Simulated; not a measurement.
## Charge state +1 of C_O in SiO2 (P3_121)

Aim: the structure, spin and electronic states of C_O in SiO2 (P3_121) with charge +1. The model is a cell of 72 host atoms with 1 O taken out and 1 C put in.

Method: plane-wave PAW DFT, r2SCAN; relaxation and single points of a defect supercell at fixed charge in a uniform background.

### Step 1. The structure

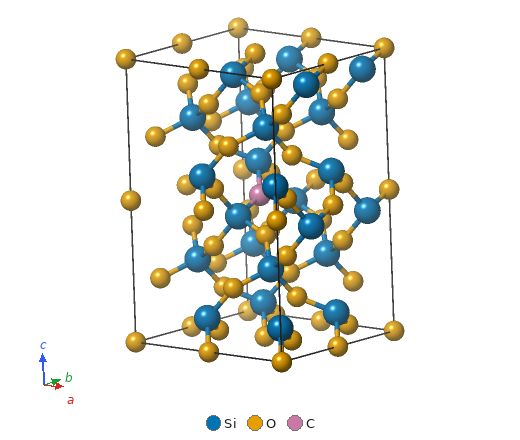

Start, viewed slightly off an axis; silicon blue, oxygen orange, carbon pink. Bonds to atoms that aren't drawn are left out. Some periodic images of atoms are drawn too.

The cell holds 72 atoms: 24 Si, 47 O and 1 C. Cell: a = 9.842 Å, b = 9.842 Å, c = 10.833 Å, α = 90.0°, β = 90.0°, γ = 120.0°. It derives from SiO2 (space group P3_121). Nearest the centre at fractional (0.293, 0.428, 0.559): C14 at 0.00 Å, Si10 at 1.61 Å, Si30 at 1.62 Å, O16 at 2.62 Å, O34 at 2.62 Å, O9 at 2.62 Å, O35 at 2.64 Å, O4 at 2.65 Å. The cell carries charge +1.

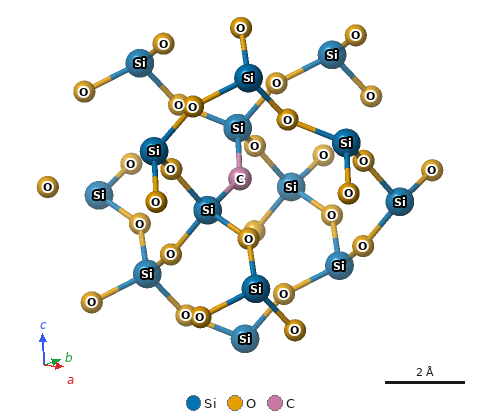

The atoms within 5 Å of the centre. Bonds to atoms that aren't drawn are left out.

Structure file:

```xyz
72
Lattice="9.8422 0.0000 0.0000 -4.9211 8.5236 0.0000 0.0000 0.0000 10.8331" Properties=species:S:1:pos:R:3 pbc="T T T"
Si    1.3066    2.2631    0.0000
Si   -1.1539    1.9987    3.6110
Si    2.3079    0.0000    1.8055
O     0.3072    1.7610    4.2497
O     0.7818    3.6474    0.6387
O    -1.0891    3.1152    2.4442
O     1.3715    1.1466    1.1668
O     3.2424    0.6144    2.9723
O     2.7678    2.5008    4.7778
Si    1.3066    2.2631    5.4165
Si   -1.1539    1.9987    9.0276
Si    2.3079    0.0000    7.2220
O     0.3072    1.7610    9.6663
C     0.7818    3.6474    6.0552
O    -1.0891    3.1152    7.8608
O     1.3715    1.1466    6.5833
O     3.2424    0.6144    8.3889
O     2.7678    2.5008   10.1944
Si   -1.1539    6.5249    0.0000
Si   -3.6145    6.2605    3.6110
Si   -0.1527    4.2618    1.8055
O    -2.1533    6.0228    4.2497
O    -1.6787    7.9092    0.6387
O    -3.5496    7.3770    2.4442
O    -1.0891    5.4084    1.1668
O     0.7818    4.8762    2.9723
O     0.3072    6.7626    4.7778
Si   -1.1539    6.5249    5.4165
Si   -3.6145    6.2605    9.0276
Si   -0.1527    4.2618    7.2220
O    -2.1533    6.0228    9.6663
O    -1.6787    7.9092    6.0552
O    -3.5496    7.3770    7.8608
O    -1.0891    5.4084    6.5833
O     0.7818    4.8762    8.3889
O     0.3072    6.7626   10.1944
Si    6.2277    2.2631    0.0000
Si    3.7672    1.9987    3.6110
Si    7.2290    0.0000    1.8055
O     5.2283    1.7610    4.2497
O     5.7029    3.6474    0.6387
O     3.8320    3.1152    2.4442
O     6.2926    1.1466    1.1668
O     8.1635    0.6144    2.9723
O     7.6889    2.5008    4.7778
Si    6.2277    2.2631    5.4165
Si    3.7672    1.9987    9.0276
Si    7.2290    0.0000    7.2220
O     5.2283    1.7610    9.6663
O     5.7029    3.6474    6.0552
O     3.8320    3.1152    7.8608
O     6.2926    1.1466    6.5833
O     8.1635    0.6144    8.3889
O     7.6889    2.5008   10.1944
Si    3.7672    6.5249    0.0000
Si    1.3066    6.2605    3.6110
Si    4.7684    4.2618    1.8055
O     2.7678    6.0228    4.2497
O     3.2424    7.9092    0.6387
O     1.3715    7.3770    2.4442
O     3.8320    5.4084    1.1668
O     5.7029    4.8762    2.9723
O     5.2283    6.7626    4.7778
Si    3.7672    6.5249    5.4165
Si    1.3066    6.2605    9.0276
Si    4.7684    4.2618    7.2220
O     2.7678    6.0228    9.6663
O     3.2424    7.9092    6.0552
O     1.3715    7.3770    7.8608
O     3.8320    5.4084    6.5833
O     5.7029    4.8762    8.3889
O     5.2283    6.7626   10.1944
```

The host's dielectric constants go in as inputs: (2.49, 2.49, 2.52) for the electrons alone, (4.64, 4.64, 4.86) with the ions, computed on the host (DFPT, PBEsol, on the r2SCAN cell), and a cell off the functional's own equilibrium shifts the ionic part.

The cell's shortest repeat is 9.8 Å.

The run is spin-polarised, with the moment locked to 1 μB.

### Step 2. Relaxation, r2SCAN

Each atom starts 0.05 Å or so off its site in a random direction. Forces are taken at one point at (¼, ¼, ¼). The cell holds 1 electron fewer than the neutral one, with a uniform background that keeps it neutral on the whole. The electron count is odd, so at least one spin is unpaired; this run locks the moment at 1 μB.

Input file qp1_M1.relax/input.yaml:

```yaml
crystal:
  lattice:
    - [4.92110207, 0.0, 0.0]
    - [-2.46055103, 4.2617994, 0.0]
    - [0.0, 0.0, 5.41653476]
  atoms:
    - { symbol: Si, position: [0.53102872, 0.53102872, 0.0] }
    - { symbol: Si, position: [0.0, 0.46897128, 0.66666667] }
    - { symbol: Si, position: [0.46897128, 0.0, 0.33333333] }
    - { symbol: O, position: [0.26903805, 0.413213, 0.78458424] }
    - { symbol: O, position: [0.586787, 0.85582505, 0.11791757] }
    - { symbol: O, position: [0.14417495, 0.73096195, 0.4512509] }
    - { symbol: O, position: [0.413213, 0.26903805, 0.21541576] }
    - { symbol: O, position: [0.73096195, 0.14417495, 0.5487491] }
    - { symbol: O, position: [0.85582505, 0.586787, 0.88208243] }
  supercell: [2, 2, 2]
  defects: [{ substitution: { at: 13, symbol: C } }]
total_charge: 1
basis:
  ecutwfc: 500
  xc_grid: 2
hamiltonian:
  xc: r2scan
  pseudopotentials: { kind: paw, paw: { folder: soft_1 } }
kpoints:
  mp_grid: { grid: [1, 1, 1], shift: [0.25, 0.25, 0.25] }
magnetization:
  spin_polarized: true
  initial_magnetization: 1
  spin_locking: { lock_magnetization: hard }
scf:
  occupations: { method: fixed }
  max_iter: 100
output:
  forces: true
  charged_corrections: { epsilon: [2.49, 2.49, 2.52], static_epsilon: [4.64, 4.64, 4.86] }
relax:
  f_tol: 0.02
  max_steps: 80
  random_displacement: { amplitude: 0.05, seed: 3750 }
checkpoint:
  write: "../qp1_M1.relax.run"
  compress: false
  write_wavefunctions: true
  write_every: 100000
```

The run is started by

```sh
$ dft run input.yaml --threads 4 --pin off --max-ram 15073MiB --backend cpu --events-out ev --progress --plain --runs-dir out
```

Numbers of over 12 decimals in the logs are rounded to 6 here.

The log of the run:

```text
[... repeated set-up lines and file paths are left out, and long positions are rounded to six places ...]
Warning: This run holds its total moment fixed (magnetization.spin_locking.lock_magnetization: hard) and mixes its density by anderson or broyden (scf.mixing.algorithm, typed or taken by auto). [...]
Engine: dft, aarch64-unknown-linux-gnu
Pseudopotentials: kind: paw
Pseudopotential: Si, paw, valence charge 4, recommended cutoff 500 eV (meta_gga), soft_1/Si.paw
Pseudopotential: O, paw, valence charge 6, recommended cutoff 500 eV (meta_gga), soft_1/O.paw
Pseudopotential: C, paw, valence charge 4, recommended cutoff 500 eV (meta_gga), soft_1/C.paw
Functional definition: r2SCAN
  parameter k0 = 0.174
  parameter k1 = 0.065
  parameter a1 = 4.9479
  exchange = r2scan_x(k0 = k0, k1 = k1, a1 = a1)
  correlation = r2scan_c
Crystal: 72 atoms, lattice volume = 908.797 Å³
Basis set: ecut = 500 eV, 23025 PW (Γ), exchange–correlation on 144×144×160 points (8 copies of the dense FFT grid, shifted against one another)
Bands: 263, of which v1, the nominal top of the filled ones, is band 191 counted from 1 (190 counted from 0)
Symmetry: 1 space group operations
k-points: 1
Non-local potential: Si, projectors of the file, l = 0: 2, l = 1: 2, l = 2: 1
Non-local potential: O, projectors of the file, l = 0: 2, l = 1: 2, l = 2: 1
Non-local potential: C, projectors of the file, l = 0: 2, l = 1: 2, l = 2: 1
PAW form: soft (Blöchl's): semilocal exchange-correlation on the pseudo side does not see the compensation charge
PAW frozen core: Si, regenerated for the run's functional (the file was generated under x = pbe(κ = 0.804, μ = 0.219515), c = pbe(β = 0.066725))
PAW frozen core: O, regenerated for the run's functional (the file was generated under x = pbe(κ = 0.804, μ = 0.219515), c = pbe(β = 0.066725))
PAW frozen core: C, regenerated for the run's functional (the file was generated under x = pbe(κ = 0.804, μ = 0.219515), c = pbe(β = 0.066725))
PAW one-centre angular grid: Si, 302 points (default); XC on 160 Gauss nodes
PAW one-centre angular grid: O, 302 points (default); XC on 160 Gauss nodes
PAW one-centre angular grid: C, 302 points (default); XC on 219 of its mesh's 2255 points in the sphere
Initial density: superposition of atomic densities (chi_scale 0.1, normalization cell, long waves kept (reshape's long-wave potential 0.19 eV rms))
Starting moments: Σ|m| = 1 μB on 72 of 72 sites
Initial wavefunctions: pseudopotential atomic-orbital guess
Functional: x = r2scan, c = r2scan; τ floored in thin density (d = 2e-4 eV/Å³)
SCF iter   1: F=—  HF=-42429.639506 eV  |F-HF|=—  |Δ(HF+E_count)|=         —  Δρ=6.77e-2 (↑6.76e-2 ↓6.77e-2)  dr2=1.49e2  dr2_τ=4.18e0  dr2_m=3.07e-1  M=1.000 μB ∫|m|=1.040 μB  β_m=1.20  ethr=3.10e-3  ⟨swp⟩=5.0  Hψ=1714  notcnv=0  defer=140
preconditioner: auto → Resta (q_TF=auto, 2.360 Å⁻¹)  ε∞=2.6  [insulator: Δε(μ)=0.128 eV  Ē_g=19.179 eV  n_scr=212 (ndim 8)  ℏωp=24.0 eV  f_vac=0.003  ε∞_Penn≈2.6]
spin=Collinear: Resta preconditioning applied to the charge; magnetization (m = ρ↑ − ρ↓) channel mixes plain (no charge-response kernel on spin).
SCF iter   2: F=—  HF=-42400.101478 eV  |F-HF|=—  |Δ(HF+E_count)|=    2.95e1  Δρ=3.37e-2 (↑3.37e-2 ↓3.34e-2)  dr2=3.96e1  dr2_τ=4.98e-1  dr2_m=2.55e-1  M=1.000 μB ∫|m|=2.575 μB  β_m=1.20  ethr=3.10e-3  ⟨swp⟩=3.5  Hψ=934  notcnv=0  defer=141  κ⁻¹=1.0e0(r=1)
SCF iter   3: F=—  HF=-42396.893603 eV  |F-HF|=—  |Δ(HF+E_count)|=    3.21e0  Δρ=1.99e-2 (↑1.99e-2 ↓1.73e-2)  dr2=6.98e0  dr2_τ=1.76e-1  dr2_m=4.45e-1  M=1.000 μB ∫|m|=1.988 μB  β_m=1.20  ethr=3.10e-3  ⟨swp⟩=3.5  Hψ=928  notcnv=0  defer=141  κ⁻¹=2.4e-1(r=2)
SCF iter   4: F=—  HF=-42397.627759 eV  |F-HF|=—  |Δ(HF+E_count)|=   7.34e-1  Δρ=1.33e-2 (↑1.33e-2 ↓1.27e-2)  dr2=3.26e0  dr2_τ=6.07e-2  dr2_m=2.87e-2  M=1.000 μB ∫|m|=1.629 μB  β_m=1.20  ethr=1.83e-3  ⟨swp⟩=2.5  Hψ=835  notcnv=0  defer=141  κ⁻¹=1.3e-2(r=3)
SCF iter   5: F=—  HF=-42397.862590 eV  |F-HF|=—  |Δ(HF+E_count)|=   2.35e-1  Δρ=1.29e-2 (↑1.29e-2 ↓5.96e-3)  dr2=3.08e0  dr2_τ=6.44e-2  dr2_m=2.76e-1  M=1.000 μB ∫|m|=2.825 μB  β_m=1.20  ethr=8.56e-4  ⟨swp⟩=3.0  Hψ=686  notcnv=0  defer=141  κ⁻¹=7.2e-3(r=4)
SCF iter   6: F=—  HF=-42397.957921 eV  |F-HF|=—  |Δ(HF+E_count)|=   9.53e-2  Δρ=4.78e-3 (↑4.78e-3 ↓3.45e-3)  dr2=3.12e-1  dr2_τ=8.26e-3  dr2_m=3.54e-2  M=1.000 μB ∫|m|=1.852 μB  β_m=1.20  ethr=8.10e-4  ⟨swp⟩=3.0  Hψ=761  notcnv=0  defer=141  κ⁻¹=5.9e-3(r=5)
SCF iter   7: F=—  HF=-42398.037537 eV  |F-HF|=—  |Δ(HF+E_count)|=   7.96e-2  Δρ=6.60e-3 (↑6.60e-3 ↓1.02e-3)  dr2=8.91e-1  dr2_τ=1.16e-2  dr2_m=8.93e-2  M=1.000 μB ∫|m|=2.769 μB  β_m=1.20  ethr=8.18e-5  ⟨swp⟩=2.0  Hψ=762  notcnv=0  defer=141  κ⁻¹=1.3e-3(r=6)
SCF iter   8: F=—  HF=-42398.025973 eV  |F-HF|=—  |Δ(HF+E_count)|=   1.16e-2  Δρ=3.41e-3 (↑3.41e-3 ↓1.00e-3)  dr2=2.57e-1  dr2_τ=3.31e-3  dr2_m=2.07e-2  M=1.000 μB ∫|m|=2.446 μB  β_m=1.20  ethr=8.18e-5  ⟨swp⟩=2.5  Hψ=539  notcnv=0  defer=141  κ⁻¹=2.3e-4(r=7)
SCF iter   9: F=—  HF=-42398.035406 eV  |F-HF|=—  |Δ(HF+E_count)|=   9.43e-3  Δρ=2.59e-3 (↑2.59e-3 ↓7.13e-4)  dr2=1.34e-1  dr2_τ=1.97e-3  dr2_m=1.52e-2  M=1.000 μB ∫|m|=1.948 μB  β_m=1.20  ethr=6.75e-5  ⟨swp⟩=2.5  Hψ=685  notcnv=0  defer=141  κ⁻¹=1.1e-4(r=8)
SCF iter  10: F=—  HF=-42398.037187 eV  |F-HF|=—  |Δ(HF+E_count)|=   1.78e-3  Δρ=1.33e-3 (↑1.33e-3 ↓5.04e-4)  dr2=4.01e-2  dr2_τ=5.67e-4  dr2_m=3.50e-3  M=1.000 μB ∫|m|=2.007 μB  β_m=1.20  ethr=3.52e-5  ⟨swp⟩=2.5  Hψ=614  notcnv=0  defer=141  κ⁻¹=8.3e-5(r=8)
SCF iter  11: F=—  HF=-42398.040409 eV  |F-HF|=—  |Δ(HF+E_count)|=   3.22e-3  Δρ=1.99e-3 (↑1.99e-3 ↓2.95e-4)  dr2=7.79e-2  dr2_τ=9.57e-4  dr2_m=7.70e-3  M=1.000 μB ∫|m|=2.305 μB  β_m=1.20  ethr=1.05e-5  ⟨swp⟩=2.5  Hψ=685  notcnv=0  defer=141  κ⁻¹=9.0e-5(r=8)
SCF iter  12: F=—  HF=-42398.041208 eV  |F-HF|=—  |Δ(HF+E_count)|=   7.99e-4  Δρ=1.49e-3 (↑1.49e-3 ↓2.25e-4)  dr2=4.27e-2  dr2_τ=5.87e-4  dr2_m=4.87e-3  M=1.000 μB ∫|m|=1.998 μB  β_m=1.20  ethr=1.05e-5  ⟨swp⟩=2.5  Hψ=539  notcnv=0  defer=141  κ⁻¹=6.9e-5(r=8)
SCF iter  13: F=—  HF=-42398.041711 eV  |F-HF|=—  |Δ(HF+E_count)|=   5.03e-4  Δρ=1.03e-3 (↑1.03e-3 ↓8.45e-5)  dr2=2.14e-2  dr2_τ=2.63e-4  dr2_m=2.19e-3  M=1.000 μB ∫|m|=2.023 μB  β_m=1.20  ethr=1.05e-5  ⟨swp⟩=2.0  Hψ=539  notcnv=0  defer=141  κ⁻¹=3.2e-5(r=8)
SCF iter  14: F=—  HF=-42398.041423 eV  |F-HF|=—  |Δ(HF+E_count)|=   2.88e-4  Δρ=1.39e-4 (↑1.39e-4 ↓5.62e-5)  dr2=3.83e-4  dr2_τ=4.54e-6  dr2_m=3.33e-5  M=1.000 μB ∫|m|=2.103 μB  β_m=1.20  ethr=5.61e-6  ⟨swp⟩=1.5  Hψ=393  notcnv=0  defer=134  κ⁻¹=1.2e-5(r=8)
[...]
SCF iter   5: F=—  HF=-42402.975458 eV  |F-HF|=—  |Δ(HF+E_count)|=   7.42e-4  Δρ=1.98e-5 (↑1.98e-5 ↓1.89e-5)  dr2=7.06e-6  dr2_τ=5.58e-8  dr2_m=7.92e-8  M=1.000 μB ∫|m|=1.125 μB  β_m=1.20  ethr=5.75e-9  ⟨swp⟩=2.0  Hψ=656  notcnv=0  defer=134  κ⁻¹=1.2e-3(r=4)
SCF iter   6: F=—  HF=-42402.975460 eV  |F-HF|=—  |Δ(HF+E_count)|=   2.24e-6  Δρ=8.93e-6 (↑7.31e-6 ↓8.93e-6)  dr2=1.36e-6  dr2_τ=1.11e-8  dr2_m=4.27e-8  M=1.000 μB ∫|m|=1.125 μB  β_m=1.20  ethr=1.85e-9  ⟨swp⟩=2.0  Hψ=666  notcnv=0  defer=134  κ⁻¹=4.5e-4(r=5)
SCF iter   7: F=—  HF=-42402.975461 eV  |F-HF|=—  |Δ(HF+E_count)|=   7.17e-7  Δρ=3.07e-6 (↑2.48e-6 ↓3.07e-6)  dr2=1.25e-7  dr2_τ=2.79e-9  dr2_m=2.55e-8  M=1.000 μB ∫|m|=1.125 μB  β_m=1.20  ethr=3.56e-10  ⟨swp⟩=2.0  Hψ=656  notcnv=0  defer=134  κ⁻¹=8.8e-5(r=6)
SCF iter   8: F=—  HF=-42402.975461 eV  |F-HF|=—  |Δ(HF+E_count)|=   2.68e-7  Δρ=3.14e-6 (↑3.14e-6 ↓1.23e-6)  dr2=5.20e-8  dr2_τ=9.25e-10  dr2_m=1.83e-8  M=1.000 μB ∫|m|=1.125 μB  β_m=1.20  ethr=2.62e-11  ⟨swp⟩=4.5  Hψ=1581  notcnv=0  κ⁻¹=2.0e-5(r=7)
SCF iter   9: F=—  HF=-42402.975461 eV  |F-HF|=—  |Δ(HF+E_count)|=   8.53e-8  Δρ=3.07e-6 (↑3.07e-6 ↓1.03e-6)  dr2=5.50e-8  dr2_τ=6.53e-10  dr2_m=1.37e-8  M=1.000 μB ∫|m|=1.125 μB  β_m=1.20  ethr=1.37e-11  ⟨swp⟩=4.0  Hψ=1357  notcnv=0  κ⁻¹=1.5e-6(r=8)
SCF iter  10: F=—  HF=-42402.975461 eV  |F-HF|=—  |Δ(HF+E_count)|=   6.70e-8  Δρ=2.61e-6 (↑2.61e-6 ↓9.39e-7)  dr2=4.50e-8  dr2_τ=4.89e-10  dr2_m=8.79e-9  M=1.000 μB ∫|m|=1.125 μB  β_m=1.20  ethr=1.37e-11  ⟨swp⟩=4.0  Hψ=1355  notcnv=0  κ⁻¹=3.6e-6(r=8)
SCF iter  11: F=-42402.975461 eV  HF=-42402.975461 eV  |F-HF|=9.49e-9  |Δ(HF+E_count)|=   1.06e-7  Δρ=8.31e-7 (↑8.31e-7 ↓6.26e-7)  dr2=9.33e-9  dr2_τ=1.46e-10  dr2_m=8.70e-10  M=1.000 μB ∫|m|=1.125 μB  ethr=1.18e-11  ⟨swp⟩=5.0  Hψ=1572  notcnv=0
SCF 9 converged in 11 iterations: F = -42402.975461 eV  dr2 = 9.33e-9
relax step   9: F+E_penalty+E_count = -42402.97546112 eV  Δ(F+E_penalty+E_count) = -2.150e-4 eV  max|allowed force component| = 1.540e-2 eV/Å  Δτ_max = 0.0076 Å  (11 SCF iters, accepted)
NSCF: frozen V_eff on 1 k-points
the band table was solved once a step of the walk had ended and its energy, with any forces and stress, was formed, with the checks that follow a solve (2904 applications of the Hamiltonian). They found nothing against the state; [...]
iter 1 solved again at ethr=2.45e-12 eV; its pass at ethr=3.10e-3 eV (dr2=9.34e-9 eV) is discarded
SCF iter   1: F=—  HF=-42402.975461 eV  |F-HF|=—  |Δ(HF+E_count)|=         —  Δρ=8.31e-7 (↑8.31e-7 ↓6.26e-7)  dr2=9.32e-9  dr2_τ=1.46e-10  dr2_m=8.71e-10  M=1.000 μB ∫|m|=1.125 μB  β_m=1.20  ethr=2.45e-12  ⟨swp⟩=2.5  Hψ=1846  notcnv=0
SCF iter   2: F=-42402.975461 eV  HF=-42402.975461 eV  |F-HF|=5.66e-9  |Δ(HF+E_count)|=   6.23e-9  Δρ=7.03e-7 (↑7.03e-7 ↓4.96e-7)  dr2=7.01e-9  dr2_τ=7.63e-11  dr2_m=2.97e-10  M=1.000 μB ∫|m|=1.125 μB  ethr=2.45e-12  ⟨swp⟩=3.0  Hψ=916  notcnv=0
SCF 10 converged in 2 iterations: F = -42402.975461 eV  dr2 = 7.01e-9
NSCF: frozen V_eff on 1 k-points
the band table was solved once a step of the walk had ended and its energy, with any forces and stress, was formed, with the checks that follow a solve (1858 applications of the Hamiltonian). They found nothing against the state; [...]
SCF converged after 2 iterations
Stability not checked: this state was not tested for a lower state beside it, because the mixer in use, unlike msr1, does not test its closes by its own steps (another_mixer; see scf.mixing.algorithm and scf.lower_state_search)
Magnetization: 1.0000 μB (191.0000 up, 190.0000 down)
Absolute magnetization: 1.1277 μB (∫|ρ↑−ρ↓|, with the PAW one-centre terms)
Spin contamination: 0.0087 ħ² per cell (⟨S²⟩ above its minimum at these occupations)
Per-site moments (μB) at R_I (Å): [(-9.696071845990151e-7, 0.665287), (2.438977387523331e-5, 0.661738), (1.2530318156436898e-6, 0.664712), [... 69 left out ...]
Free energy (F): -42402.975461 eV
Harris-Foulkes:  -42402.975461 eV  (|F-HF|=5.66e-9)
Internal energy: -42402.975461 eV  (E = F + TS)
E sigma→0 (E₀):  -42402.975461 eV
Fermi energy:    2.062307 (↑ 2.062307, ↓ 2.054260) eV
--- Per-component energies (eV) ---
  E_band       = -1909.460783
  E_kinetic    = 9293.699415
  E_local      = -23156.260513  (includes V_loc(G=0)·N_el)
  E_nonlocal   = 2962.402061
  E_hartree    = 8500.979082
  E_xc         = -4685.061800
  E_vxc        = -6166.818881  (∫ρ·V_xc dr)
  E_paw        = -20338.060649  (= ΣΔE_a)
  E_vpaw       = -2229.206990  (= ΣTr[D̂ρ^β])
  E_aug_tail   = 0.013331  (compensation charges beyond the density's cutoff)
  E_vtau       = 384.752675  (kinetic-family band-sum trace: ∫τ·v_τ [+ j·A + Jᵃ·Aᵃ] dr)
  E_ewald      = -14977.325987
  E_core_change = -3.360401  (= ΣΔE_core)
  E_smearing   = -0.000000  (= −TS)
  E_closure    = 0.000000  (closes the sum)
  E_deformation_potential = 11.876437  (in the stress; not in F)
  Σ components = -42402.975461   (vs F -42402.975461, Δ=0.00e0)
--- Forces (eV/Å), atoms counted from 1 ---
  atom   1  Si     0.00099293     0.00133963     0.00117955
  atom   2  Si    -0.00107203     0.00072191     0.00233716
  [... 1 atom left out ...]
  atom   4  O     -0.00182411     0.00347138    -0.00077183
  [... 4 atoms left out ...]
  atom   9  O     -0.00502694    -0.00375398    -0.00090842
  atom  10  Si     0.01174516     0.00125999     0.00208765
  [... 3 atoms left out ...]
  atom  14  C     -0.00711892    -0.00327893    -0.00124186
  atom  15  O     -0.00342273    -0.00288254    -0.00179771
  atom  16  O     -0.00267941    -0.00322633    -0.00282857
  [... 9 atoms left out ...]
  atom  26  O      0.00265783     0.00516782    -0.00099901
  [... 3 atoms left out ...]
  atom  30  Si     0.01537379    -0.00467031     0.00074118
  [... 3 atoms left out ...]
  atom  34  O     -0.00394318    -0.00154676     0.00698453
  atom  35  O     -0.00565610     0.00108382     0.00173407
  [... 37 atoms left out ...]
  max |Σ_I F_I| component: 4.85e-3 eV/Å
--- Charged-cell corrections in eV (Makov–Payne, q = +1.000 e, ε = [4.640, 4.640, 4.860]) ---
  F (periodic)     = -42402.975461  (uncorrected; the corrections below are reported, never added to it)
  E_corr1          = +0.447975  (monopole, q²α_M/2ε̄L, of the cell on which ε is isotropic)
  F Makov-Payne    = -42402.527487  (F + E_corr1; no measured alignment; for a localised charge, not one spread in a band: unchecked)
  no potential alignment in this run, which stands beside a crystal: run the host's input off dft write-host-input, and read the two finished runs by dft place-levels (neither reads a slab, a wire or a sheet, whose cell leaves a vacuum)
--- Band table (eV) ---
  k-point 0 ↑: bands = ["-18.2131", "-18.0800", "-17.9831", "-17.9358", [... 255 left out ...] "14.8491", "14.8613", "14.9982", "15.0829"]
  k-point 0 ↓: bands = ["-18.2064", "-18.0743", "-17.9801", "-17.9289", [... 255 left out ...] "14.8558", "14.8906", "15.0127", "15.1046"]
--- Relaxed structure (9 steps of the walk, 9 accepted, 0 SCFs on fresh bases) ---
  F+E_penalty+E_count = -42402.97546112 eV   max|allowed force component| = 1.540e-2 eV/Å
  atoms:
    - { symbol: Si, position: [0.269382, 0.271077, 0.000426] }
    - { symbol: Si, position: [-0.002859, 0.235368, 0.330168] }
    [... 1 atom left out ...]
    - { symbol: O, position: [0.136924, 0.210174, 0.387136] }
    [... 4 atoms left out ...]
    - { symbol: O, position: [0.429781, 0.276042, 0.437439] }
    - { symbol: Si, position: [0.266815, 0.246412, 0.490218] }
    [... 3 atoms left out ...]
    - { symbol: C, position: [0.295300, 0.430177, 0.562542] }
    - { symbol: O, position: [0.062867, 0.372701, 0.734370] }
    - { symbol: O, position: [0.203469, 0.130095, 0.606481] }
    [... 9 atoms left out ...]
    - { symbol: O, position: [0.359072, 0.569181, 0.279651] }
    [... 3 atoms left out ...]
    - { symbol: Si, position: [0.220957, 0.514664, 0.680708] }
    [... 3 atoms left out ...]
    - { symbol: O, position: [0.193955, 0.639301, 0.607181] }
    - { symbol: O, position: [0.362075, 0.578888, 0.778096] }
    [... 37 atoms left out ...]
```

Wall time 9.1 min (4 threads of Arm Neoverse V1, shared host); peak memory 3.6 GiB.

(Part 1 of 2 ends here.)

[Logs are printed without paths, hosts, clocks, repeated set-up lines and the standing remarks that a program may print on its own settings, such as how far it seeks lower states.]

[Hosts, paths, dates, database ids (printed as entryN), source tags and the programs' standing remarks are cut or masked in the printed files.]

[A defect's name tells the site on which it was built; relaxed atoms can leave that site.]

[For some hosts the program warned that the k-mesh of the response run may be too coarse for force constants and the static dielectric constant; such warnings are not shown here.]
